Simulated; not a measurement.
# Run report: CH$_{4}$Si$_{3}$, single-point calculation

- system: CH$_{4}$Si$_{3}$
- method: RHF-CCSD(T), frozen core/def2-TZVPP

The geometry comes from this level: PBE0-D4/def2-TZVP.

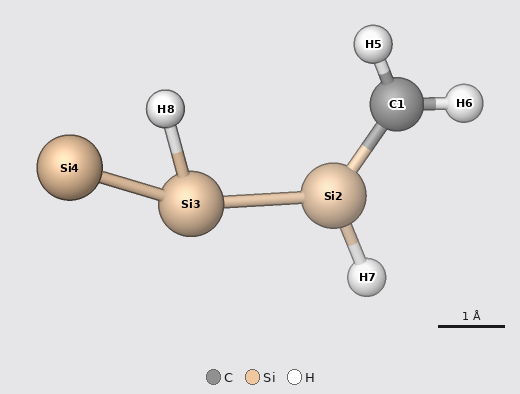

The structure (ball-and-stick view, seen at a tilt; atoms are numbered from 1 in the order of the input). Bond lengths as drawn: C–H 1.08 Å, C–Si 1.71 Å, H–Si 1.48 to 1.64 Å and Si–Si 2.11 to 2.30 Å.

Input file:
```yaml
crystal:
  periodic: [false, false, false]
  atoms:
    - {symbol: C, position_ang: [-0.311622, 1.534180, -0.752088]}
    - {symbol: Si, position_ang: [0.879139, 0.471691, -0.147301]}
    - {symbol: Si, position_ang: [0.412340, -1.575441, 0.780913]}
    - {symbol: Si, position_ang: [-0.677766, -3.247663, 1.477428]}
    - {symbol: H, position_ang: [-1.368282, 1.297776, -0.730928]}
    - {symbol: H, position_ang: [-0.045296, 2.493154, -1.182982]}
    - {symbol: H, position_ang: [2.321563, 0.806195, -0.181527]}
    - {symbol: H, position_ang: [-1.210074, -1.779892, 0.736488]}
basis:
  gaussian: {orbitals: def2-TZVPP}
correlation: {method: ccsd_t}
```

Launch command:
```bash
dft run in.yaml --threads 2 --pin off --events-out ev --progress --plain --max-ram 4352MiB
```

Output:
```
Functional definition: HF
  name "HF"
  cite "Fock, Z. Phys. 61, 126 (1930) doi:10.1007/BF01340294"
  parent pbe
  exchange = exact_x
  correlation = 0
1239 factors; integrals over basis functions are off by at most 1.2e-3 eV
mean field evaluation 1: about -24672.9365 eV, gradient 3.4e1 eV
mean field evaluation 2: about -24673.2697 eV, gradient 3.4e1 eV
mean field evaluation 4: about -24677.0449 eV, gradient 4.0e0 eV
mean field evaluation 8: about -24677.1705 eV, gradient 4.9e-1 eV
mean field evaluation 16: about -24677.1725 eV, gradient 3.8e-6 eV
mean field evaluation 32: about -24673.6425 eV, gradient 1.1e1 eV
mean field evaluation 64: about -24664.5899 eV, gradient 9.0e0 eV
mean field evaluation 96: about -24670.7496 eV, gradient 9.3e-3 eV
mean field evaluation 128: about -24671.6310 eV, gradient 1.4e-3 eV
mean field -24677.17253096 eV, -906.8693637246 hartree, gradient 3.8e-6 eV, S^2 0.000000; 1 other end points of the search recorded, 0 dependent functions left out; unrestricted orbitals would lower it
16 core orbitals not correlated: weight in the atoms' cores, before any rotation towards them, 1.000 or more for the frozen orbitals, at most 0.000 for the correlated occupied ones
reference -24677.17253096 eV, -906.8693637246 hartree; 10, 10 occupied and 187, 187 virtual orbitals, 1239 factors
second order -13.94198548 eV of doubles, -0.00000000 eV of singles
cycle   1  -14.52749107 eV  change   -5.9e-1 eV  update   1.2e-1
cycle   2  -15.02204083 eV  change   -4.9e-1 eV  update   4.2e-2
cycle   3  -15.14919364 eV  change   -1.3e-1 eV  update   2.3e-2
cycle   4  -15.14747429 eV  change    1.7e-3 eV  update   6.9e-3
cycle   5  -15.14596955 eV  change    1.5e-3 eV  update   3.5e-3
cycle   6  -15.14619393 eV  change   -2.2e-4 eV  update   1.4e-3
cycle   7  -15.14594063 eV  change    2.5e-4 eV  update   7.3e-4
cycle   8  -15.14612258 eV  change   -1.8e-4 eV  update   3.0e-4
cycle   9  -15.14619865 eV  change   -7.6e-5 eV  update   1.5e-4
cycle  10  -15.14611918 eV  change    7.9e-5 eV  update   5.4e-5
cycle  11  -15.14610910 eV  change    1.0e-5 eV  update   2.9e-5
cycle  12  -15.14612592 eV  change   -1.7e-5 eV  update   1.2e-5
cycle  13  -15.14613244 eV  change   -6.5e-6 eV  update   5.6e-6
```

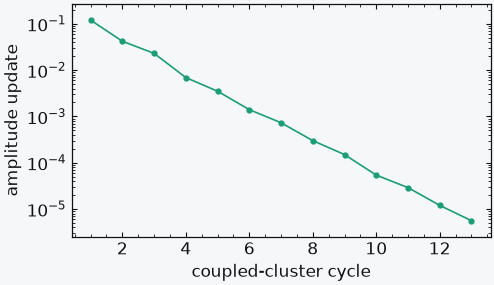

Convergence of the coupled-cluster equations: amplitude update against the coupled-cluster cycle. The residual falls at every step.

```
perturbative correction -0.94571698 eV, -0.0347544579 hartree
Total energy: -24693.26438039 eV, -907.4607282834 hartree
```

Results in brief:

```tsv
quantity	value
outcome	converged
total energy	−24693.2644 eV
mean-field energy	−24677.1725 eV
CCSD correlation	−15.1461 eV
(T) correction	−0.9457 eV
T1 diagnostic	0.019
SCF solution under orbital rotations	stable within restricted orbitals
hardware	2 threads of Arm Neoverse V1, 23 GiB of memory available, shared host
wall time	66 s (CPU time 2.2 min)
peak memory	2.6 GiB
```
